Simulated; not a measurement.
# Geometry relaxation of BN (part 1 of 3)

System: BN (slab, 16 atoms in the cell).
Method: DFT PBE+D3(BJ), scalar-relativistic, plane waves, PAW, no spin polarisation.

The structure derives from a Materials Project entry. The input holds or restrains some coordinates. Forces given for the steps count only the free coordinates. It belongs to a series of runs on one base structure; here: upper atoms moved at random (sigma 0.25 Å), then relaxed.

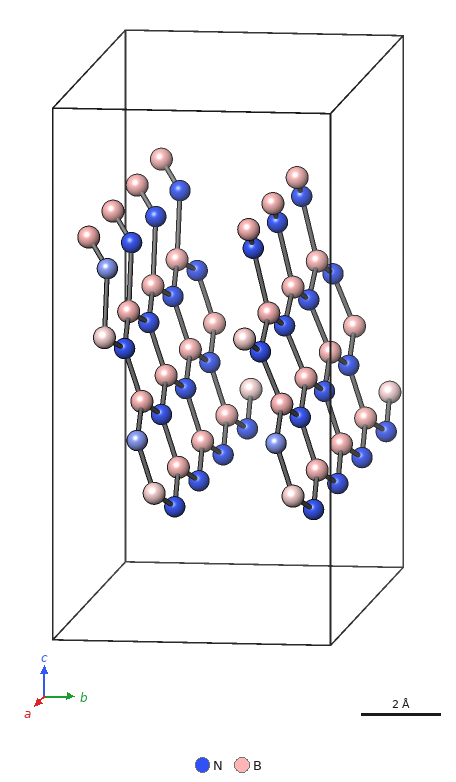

The input geometry (ball-and-stick view of the 3 × 1 repeat of the cell, with the vacuum cut short, seen slightly off an axis; neighbours outside the cell are drawn fainter). An atom can appear more than once, as a periodic image. Near neighbours in the periodic cell (some may lie outside the picture): N has 2 B at 0.92 to 1.77 Å; B has 3 N at 1.40 to 1.77 Å; N has 3 B at 1.40 to 1.48 Å; B has 1 N at 0.92 to 1.11 Å.

Results in brief:

- outcome: converged under the restraints of the input
- electrons treated: 64
- free energy: −4330.7973 eV
- work function, top face: 5.37 eV
- work function, bottom face: 8.24 eV
- Fermi energy: −2.295 eV
- gap on the k-point mesh: none (metallic)
- final volume: 385.00 Å³
- work function (upper face): 5.37 eV
- largest force (length of the vector) at the end, held atoms and coordinates included: 2.621 eV/Å
- hardware: 2 threads of Intel Xeon @ 2.50GHz (Skylake/Cascade Lake), 189 GiB of memory available, shared host
- wall time: 15 min (CPU time 30 min)
- peak memory: 1.2 GiB

Remarks:

The electronic state found may not be the lowest one. Notes on the run: the exchange-correlation potential is rough where the density is thin.

Input file:
```yaml
crystal:
  lattice:
    - [2.5051851807, 0.0, 0.0]
    - [-1.2550935903, 7.022947269, 0.0]
    - [0.0, 0.0, 21.8825757445]
  atoms:
    - { symbol: "N", position: [0.9688621645, 0.9362999062, 0.3427384458] }
    - { symbol: "N", position: [0.9688621645, 0.4362999062, 0.3427384458] }
    - { symbol: B, position: [0.4529572661, 0.9044291036, 0.3742060776] }
    - { symbol: B, position: [0.4529572661, 0.4044291036, 0.3742060776] }
    - { symbol: "N", position: [0.4219847511, 0.8407392227, 0.4370902713] }
    - { symbol: "N", position: [0.4219847511, 0.3407392227, 0.4370902713] }
    - { symbol: B, position: [0.8967180812, 0.8156904561, 0.4679150802] }
    - { symbol: B, position: [0.8909395562, 0.3112563738, 0.4676157384] }
    - { symbol: "N", position: [0.8748492335, 0.736552349, 0.5304808958] }
    - { symbol: "N", position: [0.8720101379, 0.2471979598, 0.5310662165] }
    - { symbol: B, position: [0.3652770087, 0.7224118937, 0.5613771733] }
    - { symbol: B, position: [0.3568074363, 0.2169876566, 0.559467194] }
    - { symbol: "N", position: [0.3536870056, 0.6654736621, 0.6395372796] }
    - { symbol: "N", position: [0.1793029175, 0.2120904605, 0.6378713048] }
    - { symbol: B, position: [0.6050160859, 0.6710155702, 0.670375997] }
    - { symbol: B, position: [0.8732159483, 0.118320893, 0.6658499303] }
basis:
  ecutwfc: 420
kpoints:
  mp_grid: { grid: [11, 4, 1] }
hamiltonian:
  xc: pbe
  dispersion: d3bj
scf:
  occupations: { method: gaussian, width: 0.05 }
output:
  forces: true
  eigenvalues: true
  write_density: true
  write_potential: true
  elf: true
  volumetric_format: npy
relax:
  adjacent_minimum: "off"
  f_tol: 0.02
  max_steps: 90
  constraints: [{ sites: [0, 1, 2, 3, 4, 5] }]
efield:
  axis: 3
  dipole_correction: true
  ramp_width: 0.04
```

Run as:
```bash
dft run input.yaml --threads 2 --pin off --max-ram 5120MiB --backend cpu --events-out ev --progress --plain --runs-dir out
```

Output:
```
Engine: dft, x86_64-unknown-linux-gnu
Pseudopotentials: kind: paw
Pseudopotential: N, paw, valence charge 5, recommended cutoff 420 eV (normal), N.paw
Pseudopotential: B, paw, valence charge 3, recommended cutoff 420 eV (normal), B.paw
Functional definition: PBE
  parameter kappa = 0.804
  parameter beta = 0.06672455060314922
  exchange = pbe_x(kappa = kappa, mu = beta*pi^2/3)
  correlation = pbe_c(beta = beta)
Crystal: 16 atoms, lattice volume = 384.997 Å³
Basis set: ecut = 420 eV, 7523 PW (Γ), exchange–correlation on 36×96×300 points (8 copies of the dense FFT grid, shifted against one another)
Bands: 48, of which v1, the nominal top of the filled ones, is band 32 counted from 1 (31 counted from 0)
Symmetry: 1 space group operations
Space group: P1 (ITA 1), of the structure as read, at distance tolerance 7.3e-5 Å
k-points: 23 of 44 (time reversal used)
Non-local potential: N, projectors of the file, l = 0: 2, l = 1: 2, l = 2: 1
Non-local potential: B, projectors of the file, l = 0: 2, l = 1: 2, l = 2: 1
PAW form: soft (Blöchl's): semilocal exchange-correlation on the pseudo side does not see the compensation charge
PAW one-centre angular grid: N, 110 points (default); XC on 64 Gauss nodes
PAW one-centre angular grid: B, 110 points (default); XC on 64 Gauss nodes
Initial density: superposition of atomic densities (neutral atoms: chi_scale 0, normalization atom), corrected by the library's trained network
Initial wavefunctions: pseudopotential atomic-orbital guess
Functional: x = pbe(κ = 0.804, μ = 0.2195149727645171), c = pbe(β = 0.06672455060314922)
SCF iter   1: F=—  HF=-4313.458420 eV  |F-HF|=—  |Δ(HF+E_count)|=         —  Δρ=3.93e-2  dr2=6.90e1  ethr=1.77e-3  p=0.155 e·Å  D=7.30e-2 V/Å  ΔV_dip=-1.60 eV  dr2_dipole=3.68e1  V_vac-E_F(+/−)=5.97/7.57 eV  ⟨swp⟩=9.6  Hψ=6719  notcnv=0  defer=143
efield: sawtooth ramp at fractional position 0.9866 (placed from the atoms, in the widest stretch of the axis that holds none; the zero of the levels goes with the place), width 0.0400; the density the first Hamiltonian is built on has a dipole p = 0.155 e·Å; the dipole correction subtracts the counter field D = 7.30e-2 V/Å, which shifts the + side's vacuum level by -1.60 eV against the − side's; the planar-averaged density in the ramp window peaks in size at 6.8e-5 e/Å³
preconditioner: auto → Resta (q_TF=auto, 2.023 Å⁻¹)  ε∞=2.3  [insulator: Δε(μ)=0.874 eV  Ē_g=13.498 eV  σ=0.050 eV  W_gap=1.00  n_scr=54 (ndim 8)  ℏωp=15.1 eV  f_vac=0.539  D(μ)=0.00/eV (n_scr^D=0)  ε∞_Penn≈2.3  vacuum switching on, ρ_ref=1.3e-2 e/Å³]
SCF iter   2: F=—  HF=-4584.375273 eV  |F-HF|=—  |Δ(HF+E_count)|=    2.71e2  Δρ=2.98e-1  dr2=9.06e3  ethr=1.77e-3  p=3.071 e·Å  D=1.44e0 V/Å  ΔV_dip=-31.58 eV  dr2_dipole=7.89e3  V_vac-E_F(+/−)=-7.19/24.39 eV  ⟨swp⟩=27.0  Hψ=16055  notcnv=0  defer=258  recentre
preconditioner: auto → LDOS  [metal: Δε(μ)=0.019 eV  Ē_g=14.528 eV  σ=0.050 eV  W_gap=0.21  n_scr=54 (ndim 8)  ℏωp=14.7 eV  f_vac=0.544  D(μ)=11.19/eV (n_scr^D=62)  β→1.0]
SCF iter   3: F=—  HF=-4311.640629 eV  |F-HF|=—  |Δ(HF+E_count)|=    2.73e2  Δρ=2.97e-2  dr2=4.59e1  ethr=1.77e-3  p=0.246 e·Å  D=1.16e-1 V/Å  ΔV_dip=-2.53 eV  dr2_dipole=2.46e1  V_vac-E_F(+/−)=5.62/8.15 eV  ⟨swp⟩=11.8  Hψ=8502  notcnv=0  defer=235
SCF iter   4: F=—  HF=-4310.923940 eV  |F-HF|=—  |Δ(HF+E_count)|=   7.17e-1  Δρ=3.06e-2  dr2=3.39e1  ethr=1.77e-3  p=0.290 e·Å  D=1.36e-1 V/Å  ΔV_dip=-2.98 eV  dr2_dipole=1.82e1  V_vac-E_F(+/−)=5.94/8.94 eV  ⟨swp⟩=6.8  Hψ=2063  notcnv=0  defer=233
SCF iter   5: F=—  HF=-4310.509672 eV  |F-HF|=—  |Δ(HF+E_count)|=   4.14e-1  Δρ=1.12e-2  dr2=7.55e-1  ethr=1.77e-3  p=0.265 e·Å  D=1.25e-1 V/Å  ΔV_dip=-2.73 eV  dr2_dipole=3.58e-1  V_vac-E_F(+/−)=5.89/8.63 eV  ⟨swp⟩=6.2  Hψ=2116  notcnv=0  defer=209
SCF iter   6: F=—  HF=-4310.469372 eV  |F-HF|=—  |Δ(HF+E_count)|=   4.03e-2  Δρ=5.27e-3  dr2=5.60e-1  ethr=1.18e-3  p=0.336 e·Å  D=1.58e-1 V/Å  ΔV_dip=-3.45 eV  dr2_dipole=2.82e-1  V_vac-E_F(+/−)=5.19/8.65 eV  ⟨swp⟩=2.7  Hψ=1069  notcnv=0  defer=205
SCF iter   7: F=—  HF=-4310.479676 eV  |F-HF|=—  |Δ(HF+E_count)|=   1.03e-2  Δρ=7.54e-3  dr2=1.96e0  ethr=8.75e-4  p=0.376 e·Å  D=1.77e-1 V/Å  ΔV_dip=-3.87 eV  dr2_dipole=1.13e0  V_vac-E_F(+/−)=4.78/8.64 eV  ⟨swp⟩=2.8  Hψ=1000  notcnv=0  defer=207  recentre
SCF iter   8: F=—  HF=-4310.462314 eV  |F-HF|=—  |Δ(HF+E_count)|=   1.74e-2  Δρ=1.33e-3  dr2=1.07e-2  ethr=8.75e-4  p=0.382 e·Å  D=1.80e-1 V/Å  ΔV_dip=-3.93 eV  dr2_dipole=3.99e-4  V_vac-E_F(+/−)=4.62/8.55 eV  ⟨swp⟩=2.7  Hψ=1240  notcnv=0  defer=206
SCF iter   9: F=—  HF=-4310.463146 eV  |F-HF|=—  |Δ(HF+E_count)|=   8.32e-4  Δρ=1.70e-3  dr2=5.73e-2  ethr=1.67e-5  p=0.384 e·Å  D=1.80e-1 V/Å  ΔV_dip=-3.95 eV  dr2_dipole=1.81e-2  V_vac-E_F(+/−)=4.59/8.53 eV  ⟨swp⟩=2.7  Hψ=1088  notcnv=0  defer=205
SCF iter  10: F=—  HF=-4310.475249 eV  |F-HF|=—  |Δ(HF+E_count)|=   1.21e-2  Δρ=6.92e-3  dr2=1.86e0  ethr=1.67e-5  p=0.375 e·Å  D=1.76e-1 V/Å  ΔV_dip=-3.85 eV  dr2_dipole=1.07e0  V_vac-E_F(+/−)=4.71/8.56 eV  ⟨swp⟩=2.9  Hψ=1115  notcnv=0  defer=205  recentre
SCF iter  11: F=—  HF=-4310.464400 eV  |F-HF|=—  |Δ(HF+E_count)|=   1.08e-2  Δρ=2.83e-3  dr2=2.69e-1  ethr=1.67e-5  p=0.357 e·Å  D=1.68e-1 V/Å  ΔV_dip=-3.67 eV  dr2_dipole=1.40e-1  V_vac-E_F(+/−)=4.84/8.51 eV  ⟨swp⟩=1.8  Hψ=941  notcnv=0  defer=206
SCF iter  12: F=—  HF=-4310.461965 eV  |F-HF|=—  |Δ(HF+E_count)|=   2.44e-3  Δρ=1.05e-3  dr2=3.69e-2  ethr=1.67e-5  p=0.348 e·Å  D=1.64e-1 V/Å  ΔV_dip=-3.58 eV  dr2_dipole=2.02e-2  V_vac-E_F(+/−)=4.92/8.50 eV  ⟨swp⟩=2.6  Hψ=1107  notcnv=0  defer=205
SCF iter  13: F=—  HF=-4310.461688 eV  |F-HF|=—  |Δ(HF+E_count)|=   2.77e-4  Δρ=2.97e-4  dr2=2.12e-3  ethr=1.67e-5  p=0.348 e·Å  D=1.64e-1 V/Å  ΔV_dip=-3.58 eV  dr2_dipole=9.92e-4  V_vac-E_F(+/−)=4.93/8.51 eV  ⟨swp⟩=1.5  Hψ=1049  notcnv=0  defer=204
SCF iter  14: F=—  HF=-4310.461638 eV  |F-HF|=—  |Δ(HF+E_count)|=   4.94e-5  Δρ=2.29e-4  dr2=1.05e-3  ethr=3.31e-6  p=0.348 e·Å  D=1.64e-1 V/Å  ΔV_dip=-3.58 eV  dr2_dipole=4.67e-4  V_vac-E_F(+/−)=4.93/8.51 eV  ⟨swp⟩=1.3  Hψ=1000  notcnv=0  defer=203
SCF iter  15: F=—  HF=-4310.461640 eV  |F-HF|=—  |Δ(HF+E_count)|=   1.79e-6  Δρ=1.08e-4  dr2=4.71e-5  ethr=1.63e-6  p=0.348 e·Å  D=1.64e-1 V/Å  ΔV_dip=-3.58 eV  dr2_dipole=4.38e-6  V_vac-E_F(+/−)=4.93/8.51 eV  ⟨swp⟩=1.5  Hψ=945  notcnv=0  defer=203
SCF iter  16: F=—  HF=-4310.461645 eV  |F-HF|=—  |Δ(HF+E_count)|=   5.44e-6  Δρ=8.08e-5  dr2=2.08e-4  ethr=7.35e-8  p=0.348 e·Å  D=1.64e-1 V/Å  ΔV_dip=-3.58 eV  dr2_dipole=1.18e-4  V_vac-E_F(+/−)=4.93/8.51 eV  ⟨swp⟩=2.1  Hψ=1442  notcnv=0  defer=203
SCF iter  17: F=—  HF=-4310.461651 eV  |F-HF|=—  |Δ(HF+E_count)|=   5.70e-6  Δρ=3.03e-5  dr2=2.01e-5  ethr=7.35e-8  p=0.349 e·Å  D=1.64e-1 V/Å  ΔV_dip=-3.59 eV  dr2_dipole=7.87e-6  V_vac-E_F(+/−)=4.92/8.51 eV  ⟨swp⟩=1.0  Hψ=907  notcnv=0  defer=203
iter 18 did not close the SCF: its close was put off until two iterations running show no level that it waits for move by more than its bar (scf_convergence_deferred on its scf_iter line)
SCF iter  18: F=-4310.461642 eV  HF=-4310.461652 eV  |F-HF|=1.09e-5  |Δ(HF+E_count)|=   1.25e-6  Δρ=1.94e-5  dr2=8.55e-6  ethr=1.56e-8  p=0.349 e·Å  D=1.64e-1 V/Å  ΔV_dip=-3.59 eV  dr2_dipole=3.61e-6  V_vac-E_F(+/−)=4.92/8.51 eV  ⟨swp⟩=31.4  Hψ=13600  notcnv=0
iter 19 did not close the SCF: its close was put off until two iterations running show no level that it waits for move by more than its bar (scf_convergence_deferred on its scf_iter line)
SCF iter  19: F=-4310.461652 eV  HF=-4310.461652 eV  |F-HF|=1.20e-7  |Δ(HF+E_count)|=   6.32e-8  Δρ=6.92e-6  dr2=6.28e-7  ethr=1.34e-8  p=0.349 e·Å  D=1.64e-1 V/Å  ΔV_dip=-3.59 eV  dr2_dipole=9.24e-8  V_vac-E_F(+/−)=4.92/8.51 eV  ⟨swp⟩=11.3  Hψ=7969  notcnv=0
SCF iter  20: F=-4310.461653 eV  HF=-4310.461653 eV  |F-HF|=1.09e-7  |Δ(HF+E_count)|=   4.41e-7  Δρ=4.33e-6  dr2=1.49e-7  ethr=9.81e-10  p=0.349 e·Å  D=1.64e-1 V/Å  ΔV_dip=-3.59 eV  dr2_dipole=4.90e-8  V_vac-E_F(+/−)=4.92/8.51 eV  ⟨swp⟩=11.6  Hψ=7923  notcnv=0
SCF 1 converged in 20 iterations: F = -4310.461653 eV  dr2 = 1.49e-7
  greatest PAW one-centre occupation: 0.838 electrons in one spin orbital (limit 2), on the N atom at site 12 (counted from 0), in its partial waves of l = 0
relax step   1: F+E_penalty+E_count = -4310.46165292 eV  Δ(F+E_penalty+E_count) = +0.000e0 eV  max|allowed force component| = 5.888e1 eV/Å  Δτ_max = 0.0000 Å  (20 SCF iters, dr2 threshold 1.00e-5 eV, accepted)
Initial density: handed on by an earlier stage of this run
Initial wavefunctions: those handed on with the density
SCF iter   1: F=—  HF=-4325.908891 eV  |F-HF|=—  |Δ(HF+E_count)|=         —  Δρ=4.29e-2  dr2=1.66e1  ethr=3.10e-3  p=0.349 e·Å  D=1.64e-1 V/Å  ΔV_dip=-3.59 eV  dr2_dipole=5.12e0  V_vac-E_F(+/−)=4.88/8.47 eV  ⟨swp⟩=5.7  Hψ=4209  notcnv=0  defer=125
efield: sawtooth ramp at fractional position 0.9866 (handed on by an earlier solve), width 0.0400; the density the first Hamiltonian is built on has a dipole p = 0.349 e·Å; the dipole correction subtracts the counter field D = 1.64e-1 V/Å, which shifts the + side's vacuum level by -3.59 eV against the − side's; the planar-averaged density in the ramp window peaks in size at 1.5e-6 e/Å³
preconditioner: auto → LDOS  [metal: Δε(μ)=0.010 eV  Ē_g=12.894 eV  σ=0.050 eV  W_gap=0.11  n_scr=54 (ndim 8)  ℏωp=15.1 eV  f_vac=0.536  D(μ)=9.02/eV (n_scr^D=54)  β→1.0]
SCF iter   2: F=—  HF=-4324.887527 eV  |F-HF|=—  |Δ(HF+E_count)|=    1.02e0  Δρ=3.30e-2  dr2=2.66e1  ethr=3.10e-3  p=0.347 e·Å  D=1.63e-1 V/Å  ΔV_dip=-3.57 eV  dr2_dipole=1.38e1  V_vac-E_F(+/−)=5.01/8.58 eV  ⟨swp⟩=3.4  Hψ=2723  notcnv=0  defer=215
SCF iter   3: F=—  HF=-4323.901495 eV  |F-HF|=—  |Δ(HF+E_count)|=   9.86e-1  Δρ=7.42e-3  dr2=6.10e-1  ethr=3.10e-3  p=0.306 e·Å  D=1.44e-1 V/Å  ΔV_dip=-3.15 eV  dr2_dipole=2.18e-1  V_vac-E_F(+/−)=5.30/8.45 eV  ⟨swp⟩=3.0  Hψ=2042  notcnv=0  defer=208
SCF iter   4: F=—  HF=-4323.870781 eV  |F-HF|=—  |Δ(HF+E_count)|=   3.07e-2  Δρ=2.39e-3  dr2=5.04e-2  ethr=9.53e-4  p=0.311 e·Å  D=1.46e-1 V/Å  ΔV_dip=-3.20 eV  dr2_dipole=9.56e-3  V_vac-E_F(+/−)=5.27/8.47 eV  ⟨swp⟩=2.1  Hψ=1240  notcnv=0  defer=210
SCF iter   5: F=—  HF=-4323.870693 eV  |F-HF|=—  |Δ(HF+E_count)|=   8.79e-5  Δρ=1.85e-3  dr2=2.39e-2  ethr=7.88e-5  p=0.308 e·Å  D=1.45e-1 V/Å  ΔV_dip=-3.17 eV  dr2_dipole=2.54e-3  V_vac-E_F(+/−)=5.30/8.46 eV  ⟨swp⟩=1.5  Hψ=1192  notcnv=0  defer=216
SCF iter   6: F=—  HF=-4323.869678 eV  |F-HF|=—  |Δ(HF+E_count)|=   1.02e-3  Δρ=1.50e-3  dr2=1.47e-2  ethr=3.74e-5  p=0.306 e·Å  D=1.44e-1 V/Å  ΔV_dip=-3.15 eV  dr2_dipole=1.19e-3  V_vac-E_F(+/−)=5.32/8.46 eV  ⟨swp⟩=1.3  Hψ=908  notcnv=0  defer=216
SCF iter   7: F=—  HF=-4323.869233 eV  |F-HF|=—  |Δ(HF+E_count)|=   4.44e-4  Δρ=1.21e-3  dr2=1.31e-2  ethr=2.30e-5  p=0.302 e·Å  D=1.42e-1 V/Å  ΔV_dip=-3.11 eV  dr2_dipole=2.53e-3  V_vac-E_F(+/−)=5.34/8.45 eV  ⟨swp⟩=1.1  Hψ=888  notcnv=0  defer=216
SCF iter   8: F=—  HF=-4323.868484 eV  |F-HF|=—  |Δ(HF+E_count)|=   7.49e-4  Δρ=7.19e-4  dr2=7.71e-3  ethr=2.04e-5  p=0.299 e·Å  D=1.41e-1 V/Å  ΔV_dip=-3.08 eV  dr2_dipole=2.21e-3  V_vac-E_F(+/−)=5.37/8.44 eV  ⟨swp⟩=1.7  Hψ=966  notcnv=0  defer=216
SCF iter   9: F=—  HF=-4323.868261 eV  |F-HF|=—  |Δ(HF+E_count)|=   2.23e-4  Δρ=4.98e-4  dr2=2.19e-3  ethr=1.20e-5  p=0.299 e·Å  D=1.41e-1 V/Å  ΔV_dip=-3.08 eV  dr2_dipole=3.59e-4  V_vac-E_F(+/−)=5.36/8.44 eV  ⟨swp⟩=1.3  Hψ=973  notcnv=0  defer=216
SCF iter  10: F=—  HF=-4323.868267 eV  |F-HF|=—  |Δ(HF+E_count)|=   5.18e-6  Δρ=3.89e-4  dr2=2.19e-3  ethr=3.43e-6  p=0.300 e·Å  D=1.41e-1 V/Å  ΔV_dip=-3.08 eV  dr2_dipole=8.62e-4  V_vac-E_F(+/−)=5.35/8.43 eV  ⟨swp⟩=1.9  Hψ=1079  notcnv=0  defer=216
SCF iter  11: F=—  HF=-4323.868243 eV  |F-HF|=—  |Δ(HF+E_count)|=   2.33e-5  Δρ=2.06e-4  dr2=4.86e-4  ethr=3.42e-6  p=0.300 e·Å  D=1.41e-1 V/Å  ΔV_dip=-3.08 eV  dr2_dipole=1.21e-4  V_vac-E_F(+/−)=5.35/8.43 eV  ⟨swp⟩=1.1  Hψ=907  notcnv=0  defer=216
SCF iter  12: F=-4323.868203 eV  HF=-4323.868235 eV  |F-HF|=3.20e-5  |Δ(HF+E_count)|=   8.38e-6  Δρ=9.35e-5  dr2=6.67e-5  ethr=1.56e-7  p=0.300 e·Å  D=1.41e-1 V/Å  ΔV_dip=-3.08 eV  dr2_dipole=4.22e-6  V_vac-E_F(+/−)=5.34/8.43 eV  ⟨swp⟩=23.1  Hψ=12741  notcnv=0
SCF 2 converged in 12 iterations: F = -4323.868203 eV  dr2 = 6.67e-5
  greatest PAW one-centre occupation: 0.816 electrons in one spin orbital (limit 2), on the N atom at site 0 (counted from 0), in its partial waves of l = 0
relax step   2: F+E_penalty+E_count = -4323.86820289 eV  Δ(F+E_penalty+E_count) = -1.341e1 eV  max|allowed force component| = 5.598e0 eV/Å  Δτ_max = 0.1939 Å  (12 SCF iters, dr2 threshold 1.00e-4 eV, accepted)
[... from here on the SCF iterations and repeated set-up lines of each step are left out, up to the last step ...]
SCF 3 converged in 14 iterations: F = -4325.596183 eV  dr2 = 1.92e-5
relax step   3: F+E_penalty+E_count = -4325.59618291 eV  Δ(F+E_penalty+E_count) = -1.728e0 eV  max|allowed force component| = 4.183e0 eV/Å  Δτ_max = 0.1942 Å  (14 SCF iters, dr2 threshold 1.00e-4 eV, accepted)
SCF 4 converged in 13 iterations: F = -4327.436489 eV  dr2 = 1.77e-5
relax step   4: F+E_penalty+E_count = -4327.43648911 eV  Δ(F+E_penalty+E_count) = -1.840e0 eV  max|allowed force component| = 3.276e0 eV/Å  Δτ_max = 0.1949 Å  (13 SCF iters, dr2 threshold 1.00e-4 eV, accepted)
SCF 5 converged in 13 iterations: F = -4328.801850 eV  dr2 = 5.11e-5
relax step   5: F+E_penalty+E_count = -4328.80185030 eV  Δ(F+E_penalty+E_count) = -1.365e0 eV  max|allowed force component| = 2.258e0 eV/Å  Δτ_max = 0.1945 Å  (13 SCF iters, dr2 threshold 1.00e-4 eV, accepted)
SCF 6 converged in 38 iterations: F = -4329.556476 eV  dr2 = 4.36e-8
relax step   6: F+E_penalty+E_count = -4329.55647601 eV  Δ(F+E_penalty+E_count) = -7.546e-1 eV  max|allowed force component| = 1.749e0 eV/Å  Δτ_max = 0.1992 Å  (38 SCF iters, dr2 threshold 1.00e-4 eV, accepted)
SCF 7 converged in 11 iterations: F = -4330.270012 eV  dr2 = 2.08e-5
```
